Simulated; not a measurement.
# CHP₂ (quartet): PBE, r2SCAN, PBE0, B3LYP, CAM-B3LYP over vertical spin and charge gaps and displaced geometries, cc-pVDZ, part 2 of 3

Gaussian basis; cc-pVDZ, all electrons in the functionals.

### Step 17. PBE0, charge 0, doublet

in.yaml reads:

```yaml
crystal:
  periodic: [false, false, false]
  atoms:
    - {symbol: C, position_ang: [0.000000, -0.762388, 1.596329]}
    - {symbol: P, position_ang: [0.000000, 0.565097, 0.628045]}
    - {symbol: P, position_ang: [0.000000, -0.235451, -1.332953]}
    - {symbol: H, position_ang: [0.000000, -1.045256, 2.639669]}
basis:
  gaussian: {orbitals: cc-pVDZ}
magnetization: {spin_polarized: true, initial_magnetization: 1}
hamiltonian: {xc: {name: PBE0}}
output: {orbitals: {seedname: orbitals}}
```

Run with:

```bash
> dft run in.yaml --threads 1 --pin off --events-out ev --progress --plain --max-ram 2393MiB
```

Output (excerpt; [...] marks lines left out):

```text
Functional definition: PBE0
  name "PBE0"
  cite "Adamo & Barone, J. Chem. Phys. 110, 6158 (1999) doi:10.1063/1.478522"
  cite "Perdew, Burke & Ernzerhof, Phys. Rev. Lett. 77, 3865 (1996) doi:10.1103/PhysRevLett.77.3865"
  parent pbe
[...]
561 factors; integrals over basis functions are off by at most 9.6e-4 eV
[...]
mean field -19618.06985860 eV, -720.9507696982 hartree, gradient 4.8e-6 eV, S^2 1.783449; 8 other end points of the search recorded, 0 dependent functions left out
reference -19618.06988090 eV, -720.9507705177 hartree; 19, 18 occupied and 36, 37 virtual orbitals, 561 factors
Total energy: -19618.06988090 eV, -720.9507705177 hartree
```

It took 12 s on 1 thread of Arm Neoverse V1, shared host.

From the report: ⟨S²⟩ of the determinant 1.783 (pure doublet: 0.75). The determinant is far from a pure spin state, so its energy mixes those of several spin states (harmless only where they are near-degenerate, as at dissociation).

From charge 0, quartet: +28.5 kJ/mol.

Orbitals, density, ELF and potential are computed afterwards from the orbital file.

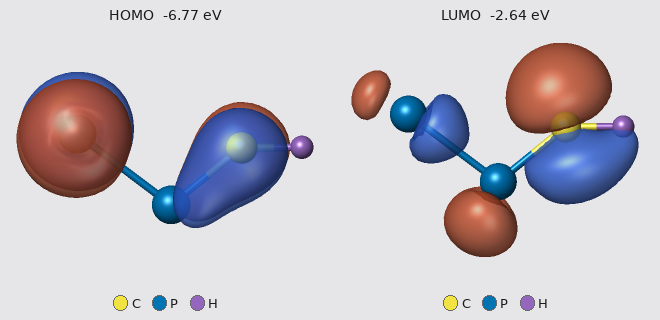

Frontier orbitals at PBE0/cc-pVDZ (alpha spin); each surface holds 70 % of the orbital's density, blue and red mark the sign.

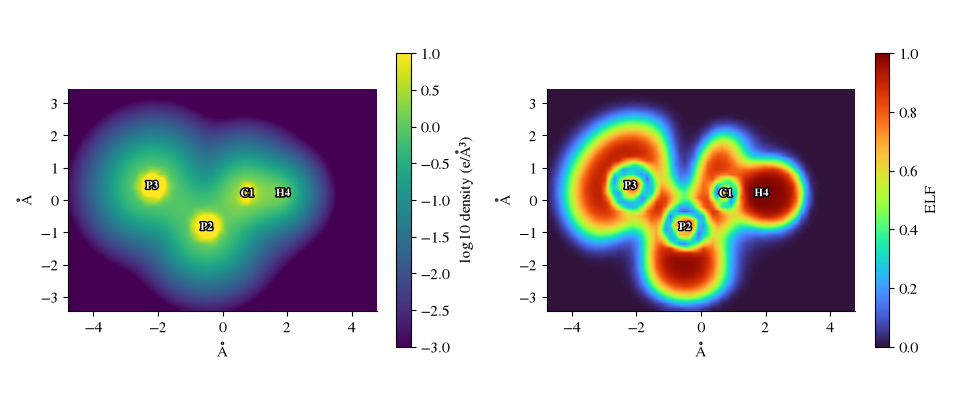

Density (left) and ELF (right) in a plane through or near 4 of the atoms.

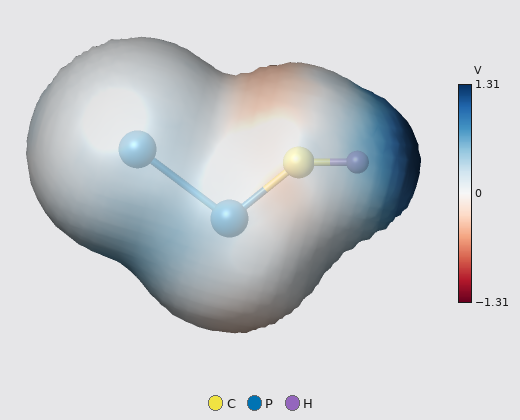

The potential that a unit positive charge feels on the 0.002 e/bohr³ surface, from -0.34 V near C1 to 1.31 V near H4.

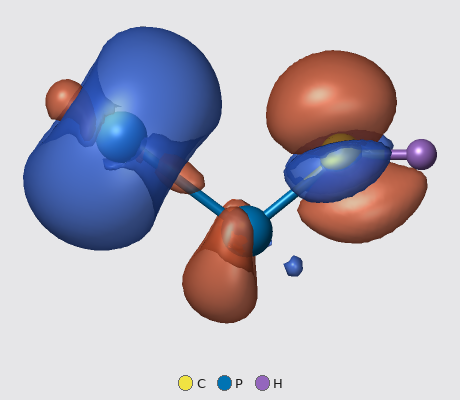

Spin density at ±0.04 e/Å³ (alpha excess blue, beta excess red).

### Step 18. PBE0, charge 0, sextet

in.yaml, as its differences from that of step 17:

```diff
@@ -9,4 +9,4 @@
   gaussian: {orbitals: cc-pVDZ}
-magnetization: {spin_polarized: true, initial_magnetization: 1}
+magnetization: {spin_polarized: true, initial_magnetization: 5}
 hamiltonian: {xc: {name: PBE0}}
-output: {orbitals: {seedname: orbitals}}
+output: {forces: true, orbitals: {seedname: orbitals}}
```

The command is unchanged.

Output:

```text
Functional definition: PBE0
  name "PBE0"
  cite "Adamo & Barone, J. Chem. Phys. 110, 6158 (1999) doi:10.1063/1.478522"
  cite "Perdew, Burke & Ernzerhof, Phys. Rev. Lett. 77, 3865 (1996) doi:10.1103/PhysRevLett.77.3865"
  parent pbe
  parameter a = 0.25
  parameter kappa = 0.804
  parameter beta = 0.06672455060314922
  exchange = (1 - a)*pbe_x(kappa = kappa, mu = beta*pi^2/3) + a*exact_x
  correlation = pbe_c(beta = beta)
561 factors; integrals over basis functions are off by at most 9.6e-4 eV
mean field evaluation 1: about -19611.6597 eV, gradient 2.2e1 eV
mean field evaluation 2: about -19609.0655 eV, gradient 2.9e1 eV
mean field evaluation 4: about -19614.7600 eV, gradient 1.3e0 eV
mean field evaluation 8: about -19614.9183 eV, gradient 6.9e-2 eV
mean field evaluation 16: about -19614.9184 eV, gradient 1.5e-4 eV
mean field -19614.91838903 eV, -720.8349553277 hartree, gradient 1.6e-5 eV, S^2 8.770293; 1 other end points of the search recorded, 0 dependent functions left out
the calculation of the forces begins
reference -19614.91841258 eV, -720.8349561932 hartree; 21, 16 occupied and 34, 39 virtual orbitals, 561 factors
Total energy: -19614.91841258 eV, -720.8349561932 hartree
Atom 0 at     0.000000    -0.762388     1.596329 Å, force     0.000000    -4.651438     3.148250 eV/Å
Atom 1 at     0.000000     0.565097     0.628045 Å, force    -0.000000     5.713734    -1.069313 eV/Å
Atom 2 at     0.000000    -0.235451    -1.332953 Å, force    -0.000000    -0.983604    -2.348633 eV/Å
Atom 3 at     0.000000    -1.045256     2.639669 Å, force     0.000000    -0.078691     0.269697 eV/Å
Dipole moment:    -0.000000    -0.027368     0.168034 e Å
```

It took 3.1 s on 1 thread of Arm Neoverse V1, shared host.

From the report: ⟨S²⟩ of the determinant 8.770 (pure sextet: 8.75).

From charge 0, quartet: +332.6 kJ/mol.

### Step 19. PBE0, charge 1, triplet

in.yaml, as its differences from that of step 18:

```diff
@@ -9,4 +9,5 @@
   gaussian: {orbitals: cc-pVDZ}
-magnetization: {spin_polarized: true, initial_magnetization: 5}
+total_charge: 1
+magnetization: {spin_polarized: true, initial_magnetization: 2}
 hamiltonian: {xc: {name: PBE0}}
-output: {forces: true, orbitals: {seedname: orbitals}}
+output: {orbitals: {seedname: orbitals}}
```

Same command.

Output (excerpt; [...] marks lines left out):

```text
Functional definition: PBE0
  name "PBE0"
  cite "Adamo & Barone, J. Chem. Phys. 110, 6158 (1999) doi:10.1063/1.478522"
  cite "Perdew, Burke & Ernzerhof, Phys. Rev. Lett. 77, 3865 (1996) doi:10.1103/PhysRevLett.77.3865"
  parent pbe
[...]
561 factors; integrals over basis functions are off by at most 9.6e-4 eV
[...]
mean field -19609.66371623 eV, -720.6418496639 hartree, gradient 1.4e-5 eV, S^2 2.172395; 3 other end points of the search recorded, 0 dependent functions left out
reference -19609.66373614 eV, -720.6418503956 hartree; 19, 17 occupied and 36, 38 virtual orbitals, 561 factors
Total energy: -19609.66373614 eV, -720.6418503956 hartree
```

Wall time 6 s (1 thread of Arm Neoverse V1, shared host).

From the report: ⟨S²⟩ of the determinant 2.172 (pure triplet: 2.00).

From charge 0, quartet: +839.6 kJ/mol.

The fields below are evaluated on a grid from the run's orbitals.

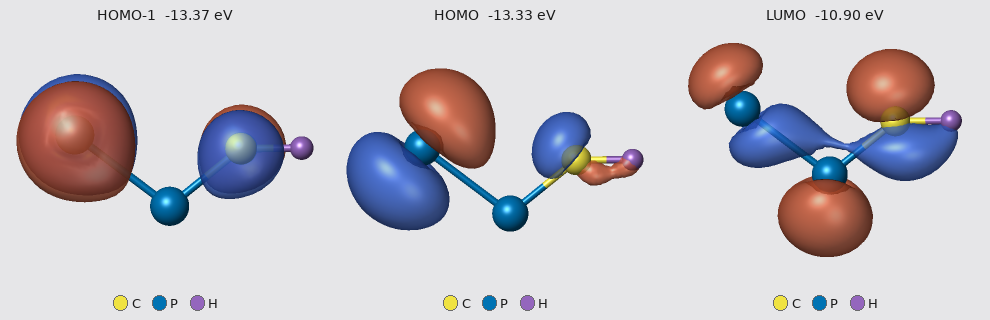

PBE0/cc-pVDZ orbitals (alpha spin) near the gap, drawn at the value that encloses 70 % of each; the two colours are the two signs.

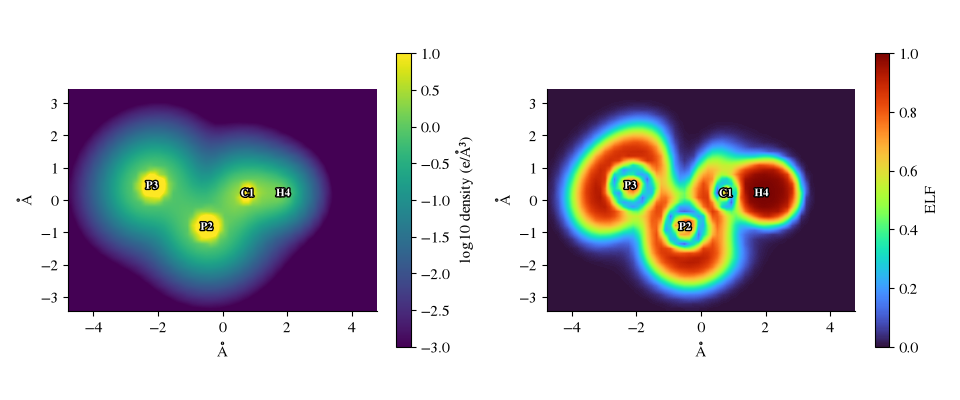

Density (left) and ELF (right) in a plane through or near 4 of the atoms.

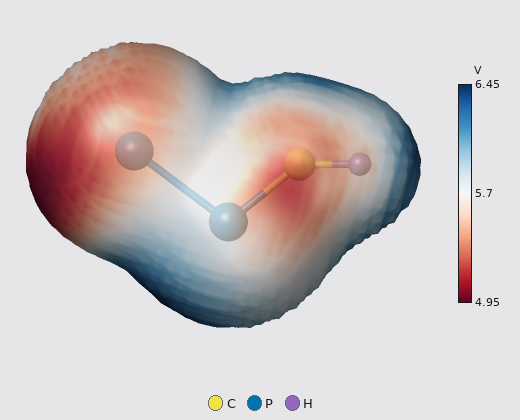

Electrostatic potential on the surface of density 0.002 e/bohr³; red is low, blue high. It runs from 4.95 V near P3 to 6.45 V near P2.

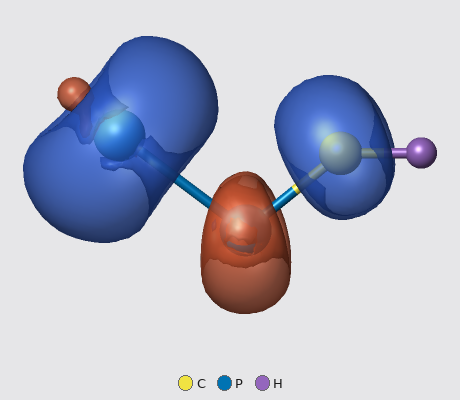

Spin density at ±0.05 e/Å³ (alpha excess blue, beta excess red).

### Step 20. PBE0, charge 1, quintet

in.yaml, as its differences from that of step 19:

```diff
@@ -10,3 +10,3 @@
 total_charge: 1
-magnetization: {spin_polarized: true, initial_magnetization: 2}
+magnetization: {spin_polarized: true, initial_magnetization: 4}
 hamiltonian: {xc: {name: PBE0}}
```

Same command.

Output (excerpt; [...] marks lines left out):

```text
Functional definition: PBE0
  name "PBE0"
  cite "Adamo & Barone, J. Chem. Phys. 110, 6158 (1999) doi:10.1063/1.478522"
  cite "Perdew, Burke & Ernzerhof, Phys. Rev. Lett. 77, 3865 (1996) doi:10.1103/PhysRevLett.77.3865"
  parent pbe
[...]
561 factors; integrals over basis functions are off by at most 9.6e-4 eV
[...]
mean field -19608.04111849 eV, -720.5822202968 hartree, gradient 1.8e-6 eV, S^2 6.014769; 3 other end points of the search recorded, 0 dependent functions left out
reference -19608.04113887 eV, -720.5822210459 hartree; 20, 16 occupied and 35, 39 virtual orbitals, 561 factors
Total energy: -19608.04113887 eV, -720.5822210459 hartree
```

Run time: 8.5 s. Hardware: 1 thread of Arm Neoverse V1, shared host.

From the report: ⟨S²⟩ of the determinant 6.015 (pure quintet: 6.00).

From charge 0, quartet: +996.1 kJ/mol.

### Step 21. PBE0, displaced geometry v1

in.yaml reads:

```yaml
crystal:
  periodic: [false, false, false]
  atoms:
    - {symbol: C, position_ang: [-0.018381, -0.773290, 1.623474]}
    - {symbol: P, position_ang: [-0.019214, 0.538053, 0.644037]}
    - {symbol: P, position_ang: [0.028750, -0.203185, -1.359574]}
    - {symbol: H, position_ang: [-0.074027, -1.075805, 2.642850]}
basis:
  gaussian: {orbitals: cc-pVDZ}
magnetization: {spin_polarized: true, initial_magnetization: 3}
hamiltonian: {xc: {name: PBE0}}
output: {orbitals: {seedname: orbitals}}
```

The command is unchanged.

Output (excerpt; [...] marks lines left out):

```text
Functional definition: PBE0
  name "PBE0"
  cite "Adamo & Barone, J. Chem. Phys. 110, 6158 (1999) doi:10.1063/1.478522"
  cite "Perdew, Burke & Ernzerhof, Phys. Rev. Lett. 77, 3865 (1996) doi:10.1103/PhysRevLett.77.3865"
  parent pbe
[...]
561 factors; integrals over basis functions are off by at most 1.0e-3 eV
[...]
mean field -19618.34869124 eV, -720.9610166086 hartree, gradient 3.4e-5 eV, S^2 3.837389; 0 other end points of the search recorded, 0 dependent functions left out
reference -19618.34871377 eV, -720.9610174367 hartree; 20, 17 occupied and 35, 38 virtual orbitals, 561 factors
Total energy: -19618.34871377 eV, -720.9610174367 hartree
```

Wall time 2.5 s (1 thread of Arm Neoverse V1, shared host).

From the report: ⟨S²⟩ of the determinant 3.837 (pure quartet: 3.75).

From charge 0, quartet: +1.6 kJ/mol.

### Step 22. PBE0, displaced geometry v2

in.yaml reads:

```yaml
crystal:
  periodic: [false, false, false]
  atoms:
    - {symbol: C, position_ang: [0.104654, -0.754845, 1.589838]}
    - {symbol: P, position_ang: [-0.060220, 0.581014, 0.633147]}
    - {symbol: P, position_ang: [0.016400, -0.251958, -1.336031]}
    - {symbol: H, position_ang: [0.099509, -1.117032, 2.654805]}
basis:
  gaussian: {orbitals: cc-pVDZ}
magnetization: {spin_polarized: true, initial_magnetization: 3}
hamiltonian: {xc: {name: PBE0}}
output: {orbitals: {seedname: orbitals}}
```

Launched as before.

Output (excerpt; [...] marks lines left out):

```text
Functional definition: PBE0
  name "PBE0"
  cite "Adamo & Barone, J. Chem. Phys. 110, 6158 (1999) doi:10.1063/1.478522"
  cite "Perdew, Burke & Ernzerhof, Phys. Rev. Lett. 77, 3865 (1996) doi:10.1103/PhysRevLett.77.3865"
  parent pbe
[...]
561 factors; integrals over basis functions are off by at most 9.7e-4 eV
[...]
mean field -19618.35257386 eV, -720.9611592924 hartree, gradient 3.1e-5 eV, S^2 3.842371; 0 other end points of the search recorded, 0 dependent functions left out
reference -19618.35259646 eV, -720.9611601230 hartree; 20, 17 occupied and 35, 38 virtual orbitals, 561 factors
Total energy: -19618.35259646 eV, -720.9611601230 hartree
```

It took 2.6 s on 1 thread of Arm Neoverse V1, shared host.

From the report: ⟨S²⟩ of the determinant 3.842 (pure quartet: 3.75).

From charge 0, quartet: +1.2 kJ/mol.

### Step 23. B3LYP, charge 0, quartet

in.yaml reads:

```yaml
crystal:
  periodic: [false, false, false]
  atoms:
    - {symbol: C, position_ang: [0.000000, -0.762388, 1.596329]}
    - {symbol: P, position_ang: [0.000000, 0.565097, 0.628045]}
    - {symbol: P, position_ang: [0.000000, -0.235451, -1.332953]}
    - {symbol: H, position_ang: [0.000000, -1.045256, 2.639669]}
basis:
  gaussian: {orbitals: cc-pVDZ}
magnetization: {spin_polarized: true, initial_magnetization: 3}
hamiltonian: {xc: {name: B3LYP}}
```

Same command.

Output (excerpt; [...] marks lines left out):

```text
Functional definition: B3LYP
  name "B3LYP"
  cite "Stephens, Devlin, Chabalowski & Frisch, J. Phys. Chem. 98, 11623 (1994) doi:10.1021/j100096a001"
  cite "Becke, Phys. Rev. A 38, 3098 (1988) doi:10.1103/PhysRevA.38.3098"
  cite "Lee, Yang & Parr, Phys. Rev. B 37, 785 (1988) doi:10.1103/PhysRevB.37.785"
  cite "Vosko, Wilk & Nusair, Can. J. Phys. 58, 1200 (1980) doi:10.1139/p80-159"
[...]
561 factors; integrals over basis functions are off by at most 9.6e-4 eV
[...]
mean field -19627.54046987 eV, -721.2988082430 hartree, gradient 3.3e-5 eV, S^2 3.811930; 0 other end points of the search recorded, 0 dependent functions left out
reference -19627.54068623 eV, -721.2988161941 hartree; 20, 17 occupied and 35, 38 virtual orbitals, 561 factors
Total energy: -19627.54068623 eV, -721.2988161941 hartree
```

Run time: 2.3 s. Hardware: 1 thread of Arm Neoverse V1, shared host.

From the report: ⟨S²⟩ of the determinant 3.812 (pure quartet: 3.75).

### Step 24. B3LYP, charge 0, doublet

in.yaml, as its differences from that of step 23:

```diff
@@ -9,3 +9,3 @@
   gaussian: {orbitals: cc-pVDZ}
-magnetization: {spin_polarized: true, initial_magnetization: 3}
+magnetization: {spin_polarized: true, initial_magnetization: 1}
 hamiltonian: {xc: {name: B3LYP}}
```

Launched as before.

Output (excerpt; [...] marks lines left out):

```text
Functional definition: B3LYP
  name "B3LYP"
  cite "Stephens, Devlin, Chabalowski & Frisch, J. Phys. Chem. 98, 11623 (1994) doi:10.1021/j100096a001"
  cite "Becke, Phys. Rev. A 38, 3098 (1988) doi:10.1103/PhysRevA.38.3098"
  cite "Lee, Yang & Parr, Phys. Rev. B 37, 785 (1988) doi:10.1103/PhysRevB.37.785"
  cite "Vosko, Wilk & Nusair, Can. J. Phys. 58, 1200 (1980) doi:10.1139/p80-159"
[...]
561 factors; integrals over basis functions are off by at most 9.6e-4 eV
[...]
mean field -19627.28142670 eV, -721.2892885822 hartree, gradient 1.1e-5 eV, S^2 1.774280; 8 other end points of the search recorded, 0 dependent functions left out
reference -19627.28164365 eV, -721.2892965548 hartree; 19, 18 occupied and 36, 37 virtual orbitals, 561 factors
Total energy: -19627.28164365 eV, -721.2892965548 hartree
```

Wall time 11 s (1 thread of Arm Neoverse V1, shared host).

From the report: ⟨S²⟩ of the determinant 1.774 (pure doublet: 0.75). The determinant is far from a pure spin state, so its energy mixes those of several spin states (harmless only where they are near-degenerate, as at dissociation).

From charge 0, quartet: +25.0 kJ/mol.

### Step 25. B3LYP, charge 0, sextet

in.yaml, as its differences from that of step 24:

```diff
@@ -9,3 +9,3 @@
   gaussian: {orbitals: cc-pVDZ}
-magnetization: {spin_polarized: true, initial_magnetization: 1}
+magnetization: {spin_polarized: true, initial_magnetization: 5}
 hamiltonian: {xc: {name: B3LYP}}
```

Launched as before.

Output (excerpt; [...] marks lines left out):

```text
Functional definition: B3LYP
  name "B3LYP"
  cite "Stephens, Devlin, Chabalowski & Frisch, J. Phys. Chem. 98, 11623 (1994) doi:10.1021/j100096a001"
  cite "Becke, Phys. Rev. A 38, 3098 (1988) doi:10.1103/PhysRevA.38.3098"
  cite "Lee, Yang & Parr, Phys. Rev. B 37, 785 (1988) doi:10.1103/PhysRevB.37.785"
  cite "Vosko, Wilk & Nusair, Can. J. Phys. 58, 1200 (1980) doi:10.1139/p80-159"
[...]
561 factors; integrals over basis functions are off by at most 9.6e-4 eV
[...]
mean field -19623.90365719 eV, -721.1651578421 hartree, gradient 9.6e-6 eV, S^2 8.765315; 1 other end points of the search recorded, 0 dependent functions left out
reference -19623.90387581 eV, -721.1651658764 hartree; 21, 16 occupied and 34, 39 virtual orbitals, 561 factors
Total energy: -19623.90387581 eV, -721.1651658764 hartree
```

It took 2.7 s on 1 thread of Arm Neoverse V1, shared host.

From the report: ⟨S²⟩ of the determinant 8.765 (pure sextet: 8.75).

From charge 0, quartet: +350.9 kJ/mol.

### Step 26. B3LYP, charge 1, triplet

in.yaml, as its differences from that of step 25:

```diff
@@ -9,3 +9,4 @@
   gaussian: {orbitals: cc-pVDZ}
-magnetization: {spin_polarized: true, initial_magnetization: 5}
+total_charge: 1
+magnetization: {spin_polarized: true, initial_magnetization: 2}
 hamiltonian: {xc: {name: B3LYP}}
```

Same command.

Output (excerpt; [...] marks lines left out):

```text
Functional definition: B3LYP
  name "B3LYP"
  cite "Stephens, Devlin, Chabalowski & Frisch, J. Phys. Chem. 98, 11623 (1994) doi:10.1021/j100096a001"
  cite "Becke, Phys. Rev. A 38, 3098 (1988) doi:10.1103/PhysRevA.38.3098"
  cite "Lee, Yang & Parr, Phys. Rev. B 37, 785 (1988) doi:10.1103/PhysRevB.37.785"
  cite "Vosko, Wilk & Nusair, Can. J. Phys. 58, 1200 (1980) doi:10.1139/p80-159"
[...]
561 factors; integrals over basis functions are off by at most 9.6e-4 eV
[...]
mean field -19618.97874017 eV, -720.9841704798 hartree, gradient 5.4e-6 eV, S^2 2.069653; 5 other end points of the search recorded, 0 dependent functions left out
reference -19618.97893685 eV, -720.9841777077 hartree; 19, 17 occupied and 36, 38 virtual orbitals, 561 factors
Total energy: -19618.97893685 eV, -720.9841777077 hartree
```

Wall time 6 s (1 thread of Arm Neoverse V1, shared host).

From the report: ⟨S²⟩ of the determinant 2.070 (pure triplet: 2.00).

From charge 0, quartet: +826.1 kJ/mol.

### Step 27. B3LYP, charge 1, quintet

in.yaml, as its differences from that of step 26:

```diff
@@ -10,3 +10,3 @@
 total_charge: 1
-magnetization: {spin_polarized: true, initial_magnetization: 2}
+magnetization: {spin_polarized: true, initial_magnetization: 4}
 hamiltonian: {xc: {name: B3LYP}}
```

The command is unchanged.

Output (excerpt; [...] marks lines left out):

```text
Functional definition: B3LYP
  name "B3LYP"
  cite "Stephens, Devlin, Chabalowski & Frisch, J. Phys. Chem. 98, 11623 (1994) doi:10.1021/j100096a001"
  cite "Becke, Phys. Rev. A 38, 3098 (1988) doi:10.1103/PhysRevA.38.3098"
  cite "Lee, Yang & Parr, Phys. Rev. B 37, 785 (1988) doi:10.1103/PhysRevB.37.785"
  cite "Vosko, Wilk & Nusair, Can. J. Phys. 58, 1200 (1980) doi:10.1139/p80-159"
[...]
561 factors; integrals over basis functions are off by at most 9.6e-4 eV
[...]
mean field -19617.21863116 eV, -720.9194876666 hartree, gradient 1.1e-6 eV, S^2 6.011178; 4 other end points of the search recorded, 0 dependent functions left out
reference -19617.21882861 eV, -720.9194949231 hartree; 20, 16 occupied and 35, 39 virtual orbitals, 561 factors
Total energy: -19617.21882861 eV, -720.9194949231 hartree
```

Run time: 9 s. Hardware: 1 thread of Arm Neoverse V1, shared host.

From the report: ⟨S²⟩ of the determinant 6.011 (pure quintet: 6.00).

From charge 0, quartet: +995.9 kJ/mol.

### Step 28. B3LYP, displaced geometry v1

in.yaml reads:

```yaml
crystal:
  periodic: [false, false, false]
  atoms:
    - {symbol: C, position_ang: [-0.018381, -0.773290, 1.623474]}
    - {symbol: P, position_ang: [-0.019214, 0.538053, 0.644037]}
    - {symbol: P, position_ang: [0.028750, -0.203185, -1.359574]}
    - {symbol: H, position_ang: [-0.074027, -1.075805, 2.642850]}
basis:
  gaussian: {orbitals: cc-pVDZ}
magnetization: {spin_polarized: true, initial_magnetization: 3}
hamiltonian: {xc: {name: B3LYP}}
```

The command is unchanged.

Output (excerpt; [...] marks lines left out):

```text
Functional definition: B3LYP
  name "B3LYP"
  cite "Stephens, Devlin, Chabalowski & Frisch, J. Phys. Chem. 98, 11623 (1994) doi:10.1021/j100096a001"
  cite "Becke, Phys. Rev. A 38, 3098 (1988) doi:10.1103/PhysRevA.38.3098"
  cite "Lee, Yang & Parr, Phys. Rev. B 37, 785 (1988) doi:10.1103/PhysRevB.37.785"
  cite "Vosko, Wilk & Nusair, Can. J. Phys. 58, 1200 (1980) doi:10.1139/p80-159"
[...]
561 factors; integrals over basis functions are off by at most 1.0e-3 eV
[...]
mean field -19627.53272917 eV, -721.2985237775 hartree, gradient 5.5e-5 eV, S^2 3.810927; 0 other end points of the search recorded, 0 dependent functions left out
reference -19627.53294666 eV, -721.2985317700 hartree; 20, 17 occupied and 35, 38 virtual orbitals, 561 factors
Total energy: -19627.53294666 eV, -721.2985317700 hartree
```

Wall time 2.4 s (1 thread of Arm Neoverse V1, shared host).

From the report: ⟨S²⟩ of the determinant 3.811 (pure quartet: 3.75).

From charge 0, quartet: +0.7 kJ/mol.

### Step 29. B3LYP, displaced geometry v2

in.yaml reads:

```yaml
crystal:
  periodic: [false, false, false]
  atoms:
    - {symbol: C, position_ang: [0.104654, -0.754845, 1.589838]}
    - {symbol: P, position_ang: [-0.060220, 0.581014, 0.633147]}
    - {symbol: P, position_ang: [0.016400, -0.251958, -1.336031]}
    - {symbol: H, position_ang: [0.099509, -1.117032, 2.654805]}
basis:
  gaussian: {orbitals: cc-pVDZ}
magnetization: {spin_polarized: true, initial_magnetization: 3}
hamiltonian: {xc: {name: B3LYP}}
```

The command is unchanged.

Output (excerpt; [...] marks lines left out):

```text
Functional definition: B3LYP
  name "B3LYP"
  cite "Stephens, Devlin, Chabalowski & Frisch, J. Phys. Chem. 98, 11623 (1994) doi:10.1021/j100096a001"
  cite "Becke, Phys. Rev. A 38, 3098 (1988) doi:10.1103/PhysRevA.38.3098"
  cite "Lee, Yang & Parr, Phys. Rev. B 37, 785 (1988) doi:10.1103/PhysRevB.37.785"
  cite "Vosko, Wilk & Nusair, Can. J. Phys. 58, 1200 (1980) doi:10.1139/p80-159"
[...]
561 factors; integrals over basis functions are off by at most 9.7e-4 eV
[...]
mean field -19627.53295525 eV, -721.2985320859 hartree, gradient 5.1e-5 eV, S^2 3.814455; 0 other end points of the search recorded, 0 dependent functions left out
reference -19627.53317253 eV, -721.2985400706 hartree; 20, 17 occupied and 35, 38 virtual orbitals, 561 factors
Total energy: -19627.53317253 eV, -721.2985400706 hartree
```

Wall time 2.3 s (1 thread of Arm Neoverse V1, shared host).

From the report: ⟨S²⟩ of the determinant 3.814 (pure quartet: 3.75).

From charge 0, quartet: +0.7 kJ/mol.

(Part 2 of 3 ends here.)
